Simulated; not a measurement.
**Single-point calculation, with input and output: GaH₃O₂**

- system: GaH₃O₂, SMILES [OH][GaH][OH]
- method: RKS PBE-D4/def2-TZVPP

The geometry is a minimum found at another level. The geometry comes from this level: PBE0-D4/def2-TZVP.

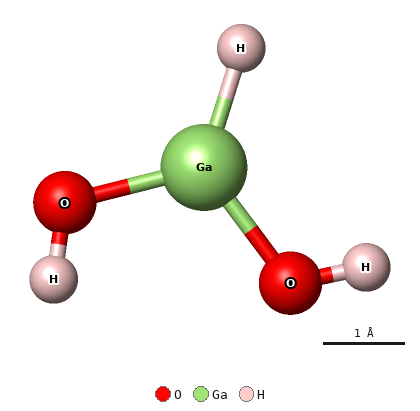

Figure 1. The input geometry (ball-and-stick view, seen on its broad side). Sticks mark near contacts. Bond lengths as drawn: Ga–H 1.55 Å, Ga–O 1.78 to 1.79 Å and H–O 0.96 Å.

## Input
```yaml
crystal:
  periodic: [false, false, false]
  atoms:
    - {symbol: O, position_ang: [-0.596197, -1.286103, 0.104995]}
    - {symbol: Ga, position_ang: [-0.095501, 0.374641, -0.320606]}
    - {symbol: O, position_ang: [1.204391, 0.983320, 0.726261]}
    - {symbol: H, position_ang: [-1.297120, -1.649117, -0.439289]}
    - {symbol: H, position_ang: [-0.690332, 1.233871, -1.460804]}
    - {symbol: H, position_ang: [1.474759, 0.343388, 1.389443]}
basis:
  gaussian: {orbitals: def2-TZVPP}
hamiltonian: {xc: pbe, dispersion: d4}
```

Hardware: 2 threads of Arm Neoverse V1, 95 GiB of memory available, shared host.

Run as:
```bash
dft run in.yaml --threads 2 --pin off --events-out ev --progress --plain --max-ram 4352MiB
```

## Log
```
Functional definition: PBE
  name "PBE"
  cite "Perdew, Burke & Ernzerhof, Phys. Rev. Lett. 77, 3865 (1996) doi:10.1103/PhysRevLett.77.3865"
  parent pbe
  parameter kappa = 0.804
  parameter beta = 0.06672455060314922
  exchange = pbe_x(kappa = kappa, mu = beta*pi^2/3)
  correlation = pbe_c(beta = beta)
847 factors; their error is unknown
mean field evaluation 1: about -56497.3262 eV, gradient 9.8e1 eV
mean field evaluation 2: about -56392.5530 eV, gradient 2.3e2 eV
mean field evaluation 4: about -56511.7003 eV, gradient 1.5e1 eV
mean field evaluation 8: about -56512.0902 eV, gradient 1.1e-1 eV
mean field evaluation 16: about -56512.0810 eV, gradient 8.0e-5 eV
mean field -56512.08102787 eV, -2076.7806725099 hartree, gradient 8.0e-5 eV, S^2 0.000000; 0 other end points of the search recorded, 0 dependent functions left out
reference -56512.08106384 eV, -2076.7806738318 hartree; 25, 25 occupied and 127, 127 virtual orbitals, 847 factors
Total energy: -56512.16205385 eV, -2076.7836501596 hartree
```

## Key numbers

- outcome: converged
- total energy: −56512.1621 eV
- mean-field energy: −56512.0811 eV
- dispersion energy: −0.0810 eV
- SCF solution under orbital rotations: stable
- wall time: 1.6 s (CPU time 3 s)
- peak memory: 0.15 GiB
